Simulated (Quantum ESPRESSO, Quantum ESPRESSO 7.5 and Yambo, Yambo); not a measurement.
# MoS2 (2H monolayer): G0W0 with Yambo, start to end

How does a plane-wave GW calculation on MoS2 (2H monolayer) run from the first input to the gap?

Program: Quantum ESPRESSO 7.5 and Yambo 5.3.0. Level of theory: PBE and many-body steps on it, plane waves. Results are calculated unless marked as measured.

**Experimental background.**

- Gap 2.161 ± 0.003 eV: free-particle direct gap at K; magneto-absorption of Rydberg excitons; 4 K; monolayer (exfoliated monolayer encapsulated in hBN, sample 1) (“Revealing exciton masses and dielectric properties of monolayer semiconductors with high magnetic fields”, 2019, pmc:6744484).

- Gap 2.16 ± 0.02 eV: quasiparticle gap from STS, corrected for modulation broadening; scanning tunnelling spectroscopy; 5 K; monolayer (CVD-grown monolayer on epitaxial graphene) on epitaxial graphene on SiC (“Quantum-Confined Electronic States arising from Moir'e Pattern of MoS2-WSe2 Hetero-bilayers”, 2017, arxiv:1712.00116).

- Gap 1.84 eV: optical gap, A-exciton transition energy from PL; photoluminescence; 77 K; monolayer (mechanically exfoliated monolayer) (“Lifetime of Excitons in Janus Monolayer MoSSe Prepared from Exfoliated MoSe2”, 2021, arxiv:2112.11211).

- Gap 1.85 eV: optical gap, A exciton PL peak; confocal photoluminescence; monolayer (as-grown CVD monolayer core on sapphire) on sapphire (“Nanoscale Raman Characterization of a 2D Semiconductor Lateral Heterostructure Interface”, 2021, arxiv:2111.00135).

- Gap 2.35 eV: quasiparticle gap from STS; scanning tunneling spectroscopy; monolayer (exfoliated monolayer on few-layer hBN, back gate 50 V) on hBN (“Impact of intrinsic and extrinsic imperfections on the electronic and optical properties of MoS2”, 2019, arxiv:1905.01242).

This is a selection; 32 further reports are not listed.

Most raw output is cut from this account.

## (1) The starting structure

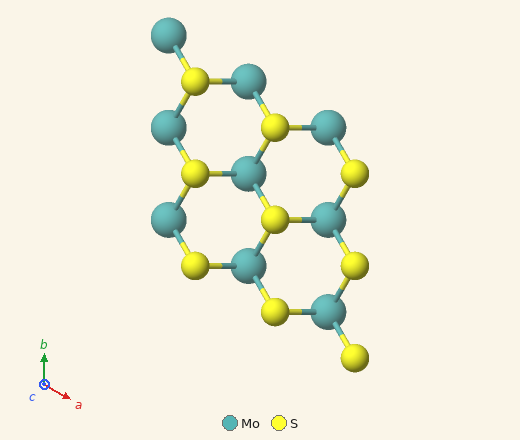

Start, viewed from above; molybdenum teal, sulfur yellow. 3×3×1 cells are drawn.

The cell holds 3 atoms: 1 Mo and 2 S. Cell: a = 3.185 Å, b = 3.185 Å, c = 16.000 Å, α = 90.0°, β = 90.0°, γ = 120.0°. Vacuum lies along c.

The structure was relaxed with PBE. The runs that relaxed it are not among those shown.

## (2) Ground state

This step: Quantum ESPRESSO 7.5; DFT, PBE, plane waves, norm-conserving pseudopotentials.

The ground-state density comes first.

File pw.in:

```
&control
  calculation = 'scf'
  prefix = 'x'
  outdir = 'o'
  pseudo_dir = 'pseudo'
/
&system
  ibrav = 0
  nat = 3
  ntyp = 2
  ecutwfc = 72.0
  nbnd = 18
  force_symmorphic = .true.
/
&electrons
  conv_thr = 1e-10
  electron_maxstep = 80
  mixing_beta = 0.5
/
ATOMIC_SPECIES
  Mo 95.95 Mo.upf
  S 32.06 S.upf
CELL_PARAMETERS angstrom
  3.1851870510 -0.0000000003 0.0000000000
  -1.5925935253 2.7584529021 0.0000000000
  0.0000000000 0.0000000000 16.0000000000
ATOMIC_POSITIONS crystal
  Mo 0.3333333333 0.6666666667 0.5000000000
  S 0.6666666667 0.3333333333 0.5976878787
  S 0.6666666667 0.3333333333 0.4023121213
K_POINTS automatic
  12 12 1 0 0 0
```

Run with:

```bash
$ OMP_NUM_THREADS=1 mpirun -n 4 pw.x -nk 4 -in pw.in > pw.out
```

Run time: 21 s. Hardware: 4 MPI ranks of Arm Neoverse V1, shared host; peak memory 0.43 GiB; 83 s of CPU time.

Numbers from this step:

```yaml
total_energy: -2515.6882 eV
gap: 1.657 eV
k_of_the_valence_top: 0, 0, 0
k_of_the_conduction_bottom: 0.3333, 0.3333, 0
least_direct_gap: 1.676 eV
```

The gap is indirect, with the least direct gap 0.018 eV higher.

## (3) Bands along the symmetry lines

Levels along a band path, at the cheap level, show where the edges lie and whether the meshes to come will hold them.

File pw.in:

```
&control
  calculation = 'bands'
  prefix = 'x'
  outdir = 'o'
  pseudo_dir = 'pseudo'
/
&system
  ibrav = 0
  nat = 3
  ntyp = 2
  ecutwfc = 72.0
  nbnd = 19
  force_symmorphic = .true.
/
&electrons
  conv_thr = 1e-9
  electron_maxstep = 80
  diago_full_acc = .true.
  diago_thr_init = 5e-6
/
ATOMIC_SPECIES
  Mo 95.95 Mo.upf
  S 32.06 S.upf
CELL_PARAMETERS angstrom
  3.1851870510 -0.0000000003 0.0000000000
  -1.5925935253 2.7584529021 0.0000000000
  0.0000000000 0.0000000000 16.0000000000
ATOMIC_POSITIONS crystal
  Mo 0.3333333333 0.6666666667 0.5000000000
  S 0.6666666667 0.3333333333 0.5976878787
  S 0.6666666667 0.3333333333 0.4023121213
K_POINTS crystal
  25
  0.00000000 0.00000000 0.00000000 1
  0.06250000 0.00000000 0.00000000 1
  0.12500000 0.00000000 0.00000000 1
  0.18750000 0.00000000 0.00000000 1
  0.25000000 0.00000000 0.00000000 1
  0.31250000 0.00000000 0.00000000 1
  0.37500000 0.00000000 0.00000000 1
  0.43750000 0.00000000 0.00000000 1
  0.50000000 0.00000000 0.00000000 1
  0.47916667 0.04166667 0.00000000 1
  0.45833333 0.08333333 0.00000000 1
  0.43750000 0.12500000 0.00000000 1
  0.41666666 0.16666666 0.00000000 1
  0.39583333 0.20833333 0.00000000 1
  0.37500000 0.25000000 0.00000000 1
  0.35416666 0.29166666 0.00000000 1
  0.33333333 0.33333333 0.00000000 1
  0.29166666 0.29166666 0.00000000 1
  0.25000000 0.25000000 0.00000000 1
  0.20833333 0.20833333 0.00000000 1
  0.16666666 0.16666666 0.00000000 1
  0.12500000 0.12500000 0.00000000 1
  0.08333333 0.08333333 0.00000000 1
  0.04166667 0.04166667 0.00000000 1
  0.00000000 0.00000000 0.00000000 1
```

Elapsed: 9.7 s, on 4 MPI ranks; peak memory 0.35 GiB; 39 s of CPU time.

This step gave:

```yaml
gap: 1.657 eV
k_of_the_valence_top: 0, 0, 0
k_of_the_conduction_bottom: 0.3333, 0.3333, 0
least_direct_gap: 1.676 eV
```

The gap is 1.657 eV, as in the run before at this level.

Electronic bands along the path, in eV, zero at the top of the highest filled band:

```
point  band 10  band 11  band 12  band 13  band 14  band 15  band 16  band 17
    Γ    -1.76    -1.50    -1.50     0.00     2.75     2.75     3.00     3.00
    M    -3.16    -1.86    -0.98    -0.63     2.23     2.74     3.86     4.29
    K    -3.55    -2.86    -2.15    -0.02     1.66     3.06     3.53     4.84
    Γ    -1.76    -1.50    -1.50     0.00     2.75     2.75     3.00     3.00
```

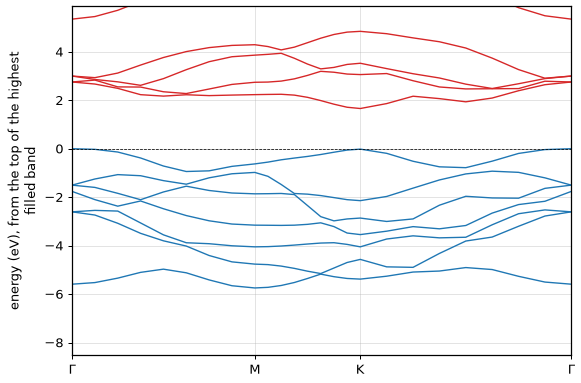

Electronic bands along the path; lines of filled and empty bands in two colours.

## (4) Empty states on the mesh, 6×6×1 mesh, 163 bands

The sums over transitions need many empty states on a uniform mesh; this step solves for them.

File pw.in:

```
&control
  calculation = 'nscf'
  prefix = 'x'
  outdir = 'o'
  pseudo_dir = 'pseudo'
/
&system
  ibrav = 0
  nat = 3
  ntyp = 2
  ecutwfc = 72.0
  nbnd = 163
  force_symmorphic = .true.
/
&electrons
  conv_thr = 1e-9
  electron_maxstep = 80
  diago_full_acc = .true.
  diago_thr_init = 5e-6
/
ATOMIC_SPECIES
  Mo 95.95 Mo.upf
  S 32.06 S.upf
CELL_PARAMETERS angstrom
  3.1851870510 -0.0000000003 0.0000000000
  -1.5925935253 2.7584529021 0.0000000000
  0.0000000000 0.0000000000 16.0000000000
ATOMIC_POSITIONS crystal
  Mo 0.3333333333 0.6666666667 0.5000000000
  S 0.6666666667 0.3333333333 0.5976878787
  S 0.6666666667 0.3333333333 0.4023121213
K_POINTS automatic
  6 6 1 0 0 0
```

Run time: 37 s. Hardware: 4 MPI ranks; peak memory 0.8 GiB; 2.5 min of CPU time.

This step gave:

- gap: 1.657 eV
- k of the valence top: 0, 0, 0
- k of the conduction bottom: 0.3333, 0.3333, 0
- least direct gap: 1.676 eV
- k points computed: 7
- lowest point of the top converged band, above the valence top: 57.3656 eV

On this mesh the gap is 1.657 eV.

## (5) Conversion and set-up

This step: Yambo 5.3.0; conversion and set-up on PBE, plane waves, norm-conserving pseudopotentials.

The states are converted to the many-body program's format and the q mesh is built.

Run with:

```bash
$ (cd o/x.save; p2y > p2y.log; mv SAVE ../..); yambo > setup.log
```

## (6) Screening and self-energy, 6×6×1 mesh, 163 bands, screening to 176.9 eV

G0W0 replaces the xc potential by the self-energy, built once from these orbitals. Only a window of levels is corrected, while the sums run over the empty bands that the input names.

This step: G0W0 on PBE, plane waves, norm-conserving pseudopotentials.

File gw1.in:

```
HF_and_locXC
gw0
dyson
ppa
em1d
rim_cut
rim_w
RandQpts= 3000000
RandGvec= 100 RL
CUTGeo= "slab z"
RandGvecW= 9 RL
EXXRLvcs= 72 Ry
VXCRLvcs= 288 Ry
Chimod= "HARTREE"
% BndsRnXp
 1 | 163 |
%
NGsBlkXp= 13 Ry
% LongDrXp
 1 | 1 | 0 |
%
% GbndRnge
 1 | 163 |
%
DysSolver= "n"
ExtendOut
PPAPntXp= 27.21138 eV
% QPkrange
 1 | 1 | 12 | 15 |
 7 | 7 | 12 | 15 |
%
```

Run with:

```bash
$ OMP_NUM_THREADS=1 mpirun -n 4 yambo -F gw1.in -J gw1 -C gw1 > gw1.log
```

Numbers from this step:

```yaml
g0w0_gap_on_the_points_computed: 2.578 eV
starting_gap_on_the_mesh: 1.657 eV
k_of_the_valence_top: 0.3333, 0.3333, 0
k_of_the_conduction_bottom: 0.3333, 0.3333, 0
least_direct_g0w0_gap_on_the_computed_points: 2.578 eV
z_at_the_valence_top: 0.7356
z_at_the_conduction_bottom: 0.7307
```

The gap on the mesh goes from 1.66 eV to 2.58 eV, a correction of +0.92 eV.

Limits: finite bands, cutoff and mesh; no spin-orbit coupling. v1 is the top filled band, c1 the lowest empty one. The levels before and after the correction (eV, zero at the valence-band top of each column):

```
           conduction bottom  valence top
Kohn-Sham               1.66         0.00
     G0W0               2.58         0.00
```

```
                        level  energy (eV)
Kohn-Sham  (0.333 0.333 0) v2       -2.145
Kohn-Sham  (0.333 0.333 0) v1       -0.018
Kohn-Sham  (0.333 0.333 0) c1        1.657
Kohn-Sham  (0.333 0.333 0) c2        3.058
     G0W0  (0.333 0.333 0) v2       -2.629
     G0W0  (0.333 0.333 0) v1        0.000
     G0W0  (0.333 0.333 0) c1        2.578
     G0W0  (0.333 0.333 0) c2        3.921
```

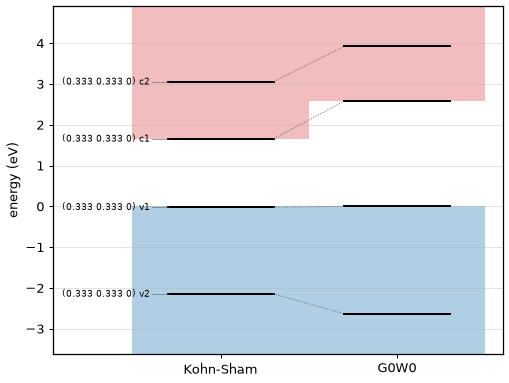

Levels before and after the correction. Shaded: valence and conduction bands.

## (7) Where the time went

Times are wall times on the hardware named with each run, good to a factor of about two.

```
                          step    time  memory (GiB)
                  ground state    21 s          0.43
bands along the symmetry lines   9.7 s          0.35
      empty states on the mesh    37 s           0.8
```

## (8) Summary of results

```json
{
 "PBE gap": "1.66 eV, indirect (only 18 meV under the direct gap)",
 "G0W0 gap on the mesh": "2.58 eV",
 "GW settings": "6×6×1 mesh, 163 bands, screening to 176.9 eV, Godby-Needs plasmon pole",
 "known limits": "not at the basis limit; no spin-orbit coupling"
}
```

What this shows: G0W0 moves the gap on the mesh from 1.66 eV to 2.58 eV (+0.92 eV), with Z of 0.74 and 0.73 at the edges. Only 2 of the mesh's irreducible points were corrected, so a valley elsewhere could overtake. The dearest step here is «screening and self-energy». Against experiment, by G0W0@PBE: the direct gap of 2.58 eV lies +0.42 eV from the measured 2.161 ± 0.003 eV (electronic, 4 K, encapsulated, 2019); the gap of 2.58 eV lies +0.42 eV from the measured 2.16 ± 0.02 eV (electronic, 5 K, on epitaxial graphene on SiC, 2017); the direct gap of 2.58 eV lies +0.74 eV from the measured 1.84 eV (exciton, 77 K, 2021); the direct gap of 2.58 eV lies +0.73 eV from the measured 1.85 eV (exciton, on sapphire, 2021); the gap of 2.58 eV lies +0.23 eV from the measured 2.35 eV (electronic, on hBN, 2019). An exciton line or allowed optical edge lies below the quasiparticle gap by the binding energy; a forbidden edge can push the onset above it. The computed sheet is free-standing; a substrate or cover screens it further and lowers both gap and binding, while the exciton line moves little. The calculation has static nuclei and no excitons; a measured gap holds zero-point and thermal motion, which mostly lowers it. Bands and cutoff are finite, so the gap is not at the basis limit. The miss can reach some tenths of an eV and take either sign; the mesh is an error of its own. In the G0W0 run levels were corrected at 2 k points alone, so a gap called «on the mesh» is the least over those, and an edge elsewhere would be missed. The many-body steps are scalar-relativistic: spin-orbit coupling is not in them.

[Paths, hosts, dates, memory and timing lines, banners, echoed tables and standing remarks are left out of the program output.]

[Logs are printed without paths, hosts, clocks, repeated set-up lines and the standing remarks that a program may print on its own settings, such as how far it seeks lower states.]

[Runs of the session that timed out or met a known fault of the program may be left out.]

[Hosts, paths, dates, database ids (printed as entryN), source tags and the programs' standing remarks are cut or masked in the printed files.]
